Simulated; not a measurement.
# CuAgO₂: which moments are parallel?

CuAgO₂ (space group R3̄m, No. 166). Collinear spins, PBEsol+U. Red arrows stand for moments up, blue ones for moments down; the arrows' direction in space is only a way to draw them. Other atoms are drawn small. Thin lines mark a cell that repeats in the calculation.

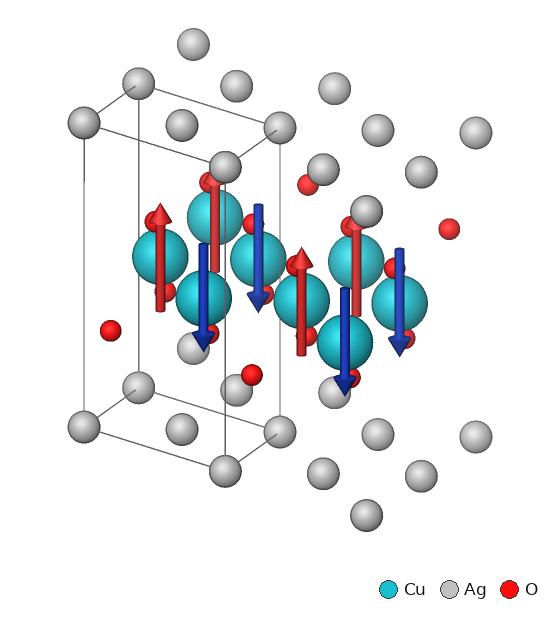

The Cu atoms carry 0.71 μB each, as the program attributes them to the atoms. Weaker moments, up to 0.15 μB on O, have no arrow. Counted once each, as many moments point up as down, so the order is antiferromagnetic; the picture shows some atoms more than once. Seen from any one Cu atom, of the 6 Cu at 3.04 Å, 2 are parallel and 4 antiparallel; of the 6 Cu at 5.26 Å, 2 are parallel and 4 antiparallel; all six Cu at 6.08 Å are parallel. One run doesn't tell whether another order has a lower energy.

Measured cost: 14 s on 4 threads of Intel Xeon 6975P-C (Granite Rapids), shared host (SCF, PBEsol+U, spin-polarised, CuAgO2, 8 atoms, k-mesh 10×10×5, cutoff 420 eV).
